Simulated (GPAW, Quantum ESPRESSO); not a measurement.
# O K ELNES/XANES of AlHO2 (delta-AlOOH, Pmn2_1) from DFT, part 4 of 6

Aim: the O K edge of AlHO2 (delta-AlOOH, Pmn2_1) by two routes, a Lanczos recursion (XSpectra) and a sum over empty bands (GPAW), to see which features are robust.

Quantum ESPRESSO 7.5 and GPAW 26.7.0; core-hole supercells, plane-wave PAW LDA.

So far. Step 8 (Spectrum with FCH, O atom 3 (Quantum ESPRESSO)): The hole costs E(hole) − E(ground) = 526.47 eV, and the lowest empty level of the hole cell lies at 12.01 eV, which puts the zero at 538.48 eV. One term is added: -8.83 eV, since the hole is spin-paired here and a spin-polarised one costs that much less in the free atom (computed apart). The photon energy is then 529.65 eV.

### Step 12. Ground state of the crystal (GPAW)

Level of this step: plane-wave PAW DFT, LDA, self-consistent field (GPAW).

The second program starts from its own ground state, on the same cell and functional.

The input, scf.py:

```python
import numpy as np
from ase import Atoms
from ase.parallel import parprint, paropen
from gpaw import GPAW, PW, FermiDirac, Mixer, MixerDif, setup_paths
from gpaw.test import gen
setup_paths.insert(0, '.')
gen('O', name='nch1s', xcname='LDA', corehole=(1, 0, 0), write_xml=True)
from gpaw.mpi import world
world.barrier()

atoms = Atoms('Al2O4H2',
    cell=[[2.83203, 0, 0],
     [0, 4.22417, 0],
     [0, 0, 4.71247]],
    scaled_positions=[[0.5, 0.2749, 0.5],
     [0, 0.7251, 0],
     [0.5, 0.9992, 0.853],
     [0, 0.0008, 0.353],
     [0.5, 0.4987, 0.156],
     [0, 0.5013, 0.656],
     [0.5, 0.1998, 0.9834],
     [0, 0.8002, 0.4834]],
    pbc=True)
atoms.calc = calc = GPAW(legacy_gpaw=True, mode=PW(500, force_complex_dtype=True), xc='LDA', setups={2: 'nch1s'},
    kpts={'size': (9, 6, 5), 'gamma': True}, occupations=FermiDirac(0.05),
    charge=0, mixer=Mixer(0.1, 5, 50), maxiter=150,
    convergence={'density': 0.0001, 'eigenstates': 1e-6}, txt='scf.txt')
energy = atoms.get_potential_energy() + calc.get_reference_energy()
ef = calc.get_fermi_level()
out = dict(energy=energy, fermi=ef, forces=atoms.get_forces().tolist())
parprint(f'all-electron energy {energy:.4f} eV, Fermi level {ef:.4f} eV')
ev = np.array([[calc.get_eigenvalues(k, s) for k in range(len(calc.get_ibz_k_points()))] for s in range(calc.get_number_of_spins())])
out['homo'], out['lumo'], out['counts'] = ev[ev < ef].max(), ev[ev > ef].min(), sorted(set((ev < ef).sum((0, 2)).tolist()))
out['filled'] = (ev[:, 0] < ef).sum(1).tolist()
import json
with paropen('out.json', 'w') as f:
    json.dump(out, f)
```

The run is started by

```console
> OMP_NUM_THREADS=1 mpirun -n 4 gpaw python scf.py
```

Numbers of over 12 decimals in the logs are rounded to 6 here.

Log:

```text
Input parameters:
  convergence: {density: 0.0001,
                eigenstates: 1e-06}
  kpts: {gamma: True,
         size: (9, 6, 5)}
  maxiter: 150
  mixer: {backend: pulay,
          beta: 0.1,
          method: separate,
          nmaxold: 5,
          weight: 50}
  mode: {ecut: 500.0,
         force_complex_dtype: True,
         name: pw}
  occupations: {fixmagmom: False,
                name: fermi-dirac,
[...]
--------------------------------
2s(2) :    -0.872866     1.079797
*s    :     0.127134
2p(4) :    -0.337925     0.876472
*p    :     0.662075
*d    :     0.000000
--------------------------------

Diagonalizing with gridspacing h=0.050

state   all-electron     PAW
-------------------------------
2s:      -0.872866    -0.873954
2p:      -0.337925    -0.341740
*d:                    0.050276
*f:                    0.077289
-------------------------------
all-electron energy -21349.4693 eV, Fermi level 6.3629 eV
[key lines of the parts left out:]
Converged after 14 iterations.
Dipole moment: (-0.000000, -0.000000, 1.128190) |e|*Ang
Free energy:    -56.736508
Fermi level: 6.36292
```

The mesh shows a gap of 5.91 eV, so the hole is first treated in a charged cell, without the excited electron.

### Step 13. Spectrum without a core hole, O atom 3 (GPAW)

This cheap baseline ignores the attraction of the hole: it shows the absorber's empty states as they are in the ground state. The data set with a hole of occupation 0 only carries the core orbital.

The input, xas.py:

```python
import numpy as np
from ase import Atoms
from ase.parallel import parprint, paropen
from gpaw import GPAW, PW, FermiDirac, Mixer, MixerDif, setup_paths
from gpaw.test import gen
setup_paths.insert(0, '.')
gen('O', name='nch1s', xcname='LDA', corehole=(1, 0, 0), write_xml=True)
from gpaw.mpi import world
world.barrier()

atoms = Atoms('Al2O4H2',
    cell=[[2.83203, 0, 0],
     [0, 4.22417, 0],
     [0, 0, 4.71247]],
    scaled_positions=[[0.5, 0.2749, 0.5],
     [0, 0.7251, 0],
     [0.5, 0.9992, 0.853],
     [0, 0.0008, 0.353],
     [0.5, 0.4987, 0.156],
     [0, 0.5013, 0.656],
     [0.5, 0.1998, 0.9834],
     [0, 0.8002, 0.4834]],
    pbc=True)
atoms.calc = calc = GPAW(legacy_gpaw=True, mode=PW(500, force_complex_dtype=True), xc='LDA', setups={2: 'nch1s'},
    kpts={'size': (9, 6, 5), 'gamma': True}, occupations=FermiDirac(0.02),
    charge=0, mixer=Mixer(0.1, 5, 50), maxiter=150,
    convergence={'density': 0.0001, 'eigenstates': 1e-6}, txt='scf.txt')
energy = atoms.get_potential_energy() + calc.get_reference_energy()
ef = calc.get_fermi_level()
out = dict(energy=energy, fermi=ef, forces=atoms.get_forces().tolist())
parprint(f'all-electron energy {energy:.4f} eV, Fermi level {ef:.4f} eV')
ev = np.array([[calc.get_eigenvalues(k, s) for k in range(len(calc.get_ibz_k_points()))] for s in range(calc.get_number_of_spins())])
out['homo'], out['lumo'], out['counts'] = ev[ev < ef].max(), ev[ev > ef].min(), sorted(set((ev < ef).sum((0, 2)).tolist()))
out['filled'] = (ev[:, 0] < ef).sum(1).tolist()

from ase.units import Ha
from gpaw.xas import dipole_matrix_elements
nb = int(calc.get_number_of_electrons() / 2) + 37
top = nb
nscf = calc.fixed_density(kpts={'size': (8, 5, 5), 'gamma': True},
    convergence={'eigenstates': 1.0}, txt='nscf.txt')
nscf.diagonalize_full_hamiltonian(nbands=nb)
cell = atoms.cell.array
ops = [cell.T @ U.T @ np.linalg.inv(cell.T) for U in nscf.wfs.kd.symmetry.op_scc]
filled = [16]  # bands filled in the ground state, by spin
E = np.arange(-25, 34, 0.1)
fwhm = np.interp(E, [4, 25], [0.9, 3.5])
Y, X, zero, highest = 0, 0, 1e9, 1e9
for spin in range(nscf.get_number_of_spins()):
    wfs = nscf.wfs
    mine = wfs.bd.get_slice()  # this rank's bands
    A = dipole_matrix_elements(wfs.setups[2])
    eps = np.zeros((wfs.kd.nibzkpts, nb))
    d = np.zeros((3, A.shape[1], wfs.kd.nibzkpts, nb), complex)
    for kpt in wfs.kpt_u:
        if kpt.s == spin and 2 in kpt.P_ani:
            eps[kpt.k, mine] = kpt.eps_n * Ha
            d[:, :, kpt.k, mine] = (kpt.weight * wfs.nspins / 2) ** 0.5 * np.inner(A, kpt.P_ani[2])
    world.sum(eps)
    world.sum(d)
    T = np.einsum('amkn,bmkn->abkn', d, d.conj()).real
    T = sum(np.einsum('ai,ijkn,bj->abkn', R, T, R) for R in ops) / len(ops)
    empty = np.ones_like(eps, bool) & (np.arange(nb) >= filled[spin])
    zero, highest = min(zero, eps[empty].min()), min(highest, eps[:, top - 1].min())
    lines = [(eps, T, empty)] if spin == 0 else lines + [(eps, T, empty)]
for eps, T, empty in lines:
    f = np.einsum('aakn->akn', T).reshape(3, -1)
    x = eps.ravel() - zero
    w = np.interp(x, E, fwhm) / 2.35482
    g = np.exp(-0.5 * ((E[:, None] - x) / w) ** 2) / (w * (2 * np.pi) ** 0.5)
    Y = Y + (f * empty.ravel()) @ g.T
    X = X + (f * ~empty.ravel()) @ g.T
out.update(E=E.round(2).tolist(), xas=Y.tolist(), xes=X.tolist(), zero=zero, valid=highest - zero, nk=len(eps), nb=nb)
for i in range(0, len(E), 10):
    parprint(f'{E[i]:7.2f}', *(f'{v:10.3e}' for v in Y[:, i]))
import json
with paropen('out.json', 'w') as f:
    json.dump(out, f)
```

The run is started by

```console
> OMP_NUM_THREADS=1 mpirun -n 4 gpaw python xas.py
```

Log:

```text
Input parameters:
  convergence: {density: 0.0001,
                eigenstates: 1e-06}
  kpts: {gamma: True,
         size: (9, 6, 5)}
  maxiter: 150
  mixer: {backend: pulay,
          beta: 0.1,
          method: separate,
          nmaxold: 5,
          weight: 50}
  mode: {ecut: 500.0,
         force_complex_dtype: True,
         name: pw}
  occupations: {fixmagmom: False,
                name: fermi-dirac,
[...]
*p    :     0.662075
*d    :     0.000000
--------------------------------

Diagonalizing with gridspacing h=0.050

state   all-electron     PAW
-------------------------------
2s:      -0.872866    -0.873954
2p:      -0.337925    -0.341740
*d:                    0.050276
*f:                    0.077289
-------------------------------
all-electron energy -21349.4693 eV, Fermi level 6.3129 eV
[...]
32.00  4.953e-05  2.789e-05  3.657e-05
  33.00  3.036e-05  1.691e-05  2.371e-05
[key lines of the parts left out:]
Converged after 14 iterations.
Dipole moment: (-0.000000, -0.000000, 1.128190) |e|*Ang
Free energy:    -56.736508
Fermi level: 6.31292
```

The O K spectrum, O atom 3, no core hole (energy from the lowest empty level; intensity scaled to a mean of 1 over the first 20 eV; polarised curves are means over the symmetry-equivalent atoms):

| E (eV) | isotropic | ε ∥ x | ε ∥ y | ε ∥ z |
| --- | --- | --- | --- | --- |
| -2.0 | 0.00 | 0.00 | 0.00 | 0.00 |
| -0.5 | 0.00 | 0.00 | 0.00 | 0.00 |
| 1.0 | 0.06 | 0.06 | 0.05 | 0.06 |
| 2.5 | 0.37 | 0.41 | 0.28 | 0.42 |
| 4.0 | 1.27 | 1.52 | 1.05 | 1.24 |
| 5.5 | 1.42 | 1.69 | 1.21 | 1.36 |
| 7.0 | 2.41 | 2.36 | 1.94 | 2.92 |
| 8.5 | 3.21 | 2.03 | 4.48 | 3.13 |
| 10.0 | 1.73 | 1.10 | 2.75 | 1.34 |
| 11.5 | 0.51 | 0.42 | 0.49 | 0.62 |
| 13.0 | 0.40 | 0.67 | 0.18 | 0.36 |
| 14.5 | 0.45 | 0.64 | 0.28 | 0.45 |
| 16.0 | 0.46 | 0.40 | 0.47 | 0.50 |
| 17.5 | 0.48 | 0.39 | 0.57 | 0.49 |
| 19.0 | 0.50 | 0.45 | 0.56 | 0.49 |
| 20.5 | 0.54 | 0.54 | 0.54 | 0.54 |
| 22.0 | 0.61 | 0.65 | 0.61 | 0.57 |
| 23.5 | 0.57 | 0.64 | 0.56 | 0.50 |
| 25.0 | 0.45 | 0.54 | 0.42 | 0.41 |
| 26.5 | 0.43 | 0.53 | 0.36 | 0.40 |
| 28.0 | 0.44 | 0.55 | 0.35 | 0.42 |

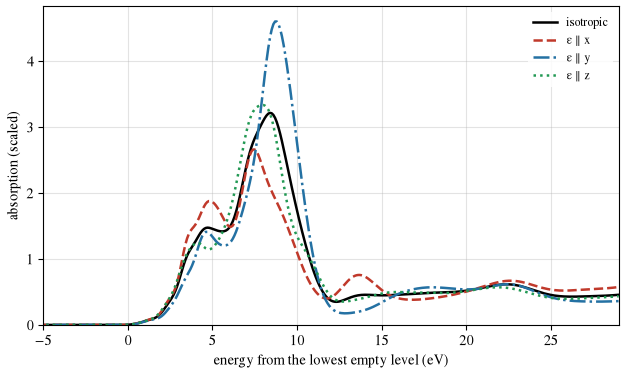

The O K edge, O atom 3, no core hole: main maxima at 8.4 and 22.4 eV.

Main maxima below 24 eV (height): 8.4 eV (3.22) and 22.4 eV (0.62). 

The same matrix elements for filled bands give the O K emission of O atom 3 (ground-state approximation; energy from the lowest empty level, largest value 1):

| E (eV) | emission |
| --- | --- |
| -24.0 | 0.01 |
| -22.5 | 0.00 |
| -21.0 | 0.00 |
| -19.5 | 0.00 |
| -18.0 | 0.00 |
| -16.5 | 0.00 |
| -15.0 | 0.00 |
| -13.5 | 0.07 |
| -12.0 | 0.57 |
| -10.5 | 0.34 |
| -9.0 | 0.63 |
| -7.5 | 0.99 |
| -6.0 | 0.19 |
| -4.5 | 0.00 |
| -3.0 | 0.00 |
| -1.5 | 0.00 |
| 0.0 | 0.00 |
| 1.5 | 0.00 |
| 3.0 | 0.00 |

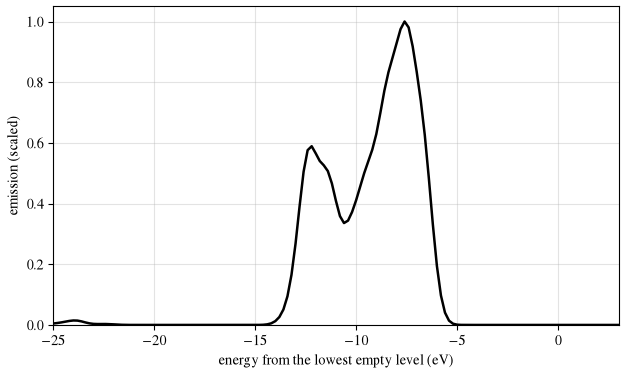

X-ray emission from the filled bands.

Emission maxima: -12.2 eV (0.59) and -7.6 eV (1.00).

### Step 14. Supercell without a hole, the energy reference (GPAW)

Total energies of two programs can't be mixed, so the cell and mesh of GPAW's hole run get a reference energy of their own.

The input, scf.py:

```python
import numpy as np
from ase import Atoms
from ase.parallel import parprint, paropen
from gpaw import GPAW, PW, FermiDirac, Mixer, MixerDif, setup_paths
from gpaw.test import gen
setup_paths.insert(0, '.')
gen('O', name='nch1s', xcname='LDA', corehole=(1, 0, 0), write_xml=True)
from gpaw.mpi import world
world.barrier()

atoms = Atoms('Al8O16H8',
    cell=[[0, 4.22417, 4.71247],
     [0, -4.22417, 4.71247],
     [5.66406, -4.22417, 0]],
    scaled_positions=[[0.51245, 0.98755, 0.25],
     [0.01245, 0.48755, 0.25],
     [0.26245, 0.23755, 0.75],
     [0.76245, 0.73755, 0.75],
     [0.36255, 0.63745, 0],
     [0.86255, 0.13745, 0],
     [0.11255, 0.88745, 0.5],
     [0.61255, 0.38745, 0.5],
     [0.0511, 0.8019, 0.25],
     [0.5511, 0.3019, 0.25],
     [0.8011, 0.0519, 0.75],
     [0.3011, 0.5519, 0.75],
     [0.1769, 0.1761, 0],
     [0.6769, 0.6761, 0],
     [0.9269, 0.4261, 0.5],
     [0.4269, 0.9261, 0.5],
     [0.45235, 0.70365, 0.25],
     [0.95235, 0.20365, 0.25],
     [0.20235, 0.95365, 0.75],
     [0.70235, 0.45365, 0.75],
     [0.57865, 0.07735, 0],
     [0.07865, 0.57735, 0],
     [0.32865, 0.32735, 0.5],
     [0.82865, 0.82735, 0.5],
     [0.7166, 0.2668, 0.25],
     [0.2166, 0.7668, 0.25],
     [0.4666, 0.5168, 0.75],
     [0.9666, 0.0168, 0.75],
     [0.6418, 0.8416, 0],
     [0.1418, 0.3416, 0],
     [0.3918, 0.0916, 0.5],
     [0.8918, 0.5916, 0.5]],
    pbc=True)
atoms.calc = calc = GPAW(legacy_gpaw=True, mode=PW(500, force_complex_dtype=True), xc='LDA', setups={8: 'nch1s'},
    kpts={'size': (4, 4, 4), 'gamma': True}, occupations=FermiDirac(0.02),
    charge=0, mixer=Mixer(0.1, 5, 50), maxiter=150,
    convergence={'density': 0.0001, 'eigenstates': 1e-6}, txt='scf.txt')
energy = atoms.get_potential_energy() + calc.get_reference_energy()
ef = calc.get_fermi_level()
out = dict(energy=energy, fermi=ef, forces=atoms.get_forces().tolist())
parprint(f'all-electron energy {energy:.4f} eV, Fermi level {ef:.4f} eV')
ev = np.array([[calc.get_eigenvalues(k, s) for k in range(len(calc.get_ibz_k_points()))] for s in range(calc.get_number_of_spins())])
out['homo'], out['lumo'], out['counts'] = ev[ev < ef].max(), ev[ev > ef].min(), sorted(set((ev < ef).sum((0, 2)).tolist()))
out['filled'] = (ev[:, 0] < ef).sum(1).tolist()
import json
with paropen('out.json', 'w') as f:
    json.dump(out, f)
```

The run is started by

```console
> OMP_NUM_THREADS=1 mpirun -n 4 gpaw python scf.py
```

Log:

```text
Input parameters:
  convergence: {density: 0.0001,
                eigenstates: 1e-06}
  kpts: {gamma: True,
         size: (4, 4, 4)}
  maxiter: 150
  mixer: {backend: pulay,
          beta: 0.1,
          method: separate,
          nmaxold: 5,
          weight: 50}
  mode: {ecut: 500.0,
         force_complex_dtype: True,
         name: pw}
  occupations: {fixmagmom: False,
                name: fermi-dirac,
[...]
--------------------------------
2s(2) :    -0.872866     1.079797
*s    :     0.127134
2p(4) :    -0.337925     0.876472
*p    :     0.662075
*d    :     0.000000
--------------------------------

Diagonalizing with gridspacing h=0.050

state   all-electron     PAW
-------------------------------
2s:      -0.872866    -0.873954
2p:      -0.337925    -0.341740
*d:                    0.050276
*f:                    0.077289
-------------------------------
all-electron energy -85397.8948 eV, Fermi level 6.3130 eV
[key lines of the parts left out:]
Converged after 15 iterations.
Dipole moment: (-0.000001, -0.329732, 1.325132) |e|*Ang
Free energy:   -226.963579
Fermi level: 6.31299
```

Reference energy: -85397.895 eV with the cores included.

(Continued in part 5 of 6.)

[Banner, clock and machine lines of the logs are left out without a mark of their own.]

[Logs are printed without paths, hosts, clocks, repeated set-up lines and the standing remarks that a program may print on its own settings, such as how far it seeks lower states.]

[Hosts, paths, dates, database ids (printed as entryN), source tags and the programs' standing remarks are cut or masked in the printed files.]

[Lists of maxima count a maximum above −3 eV only where it reaches 4 % of the highest in the window and stands out from its surroundings by 2 % of it (1.5 % where it reaches 55 %); shoulders and weaker maxima are passed over, and of the rest the first, up to two pre-edge ones and the few strongest are named.]
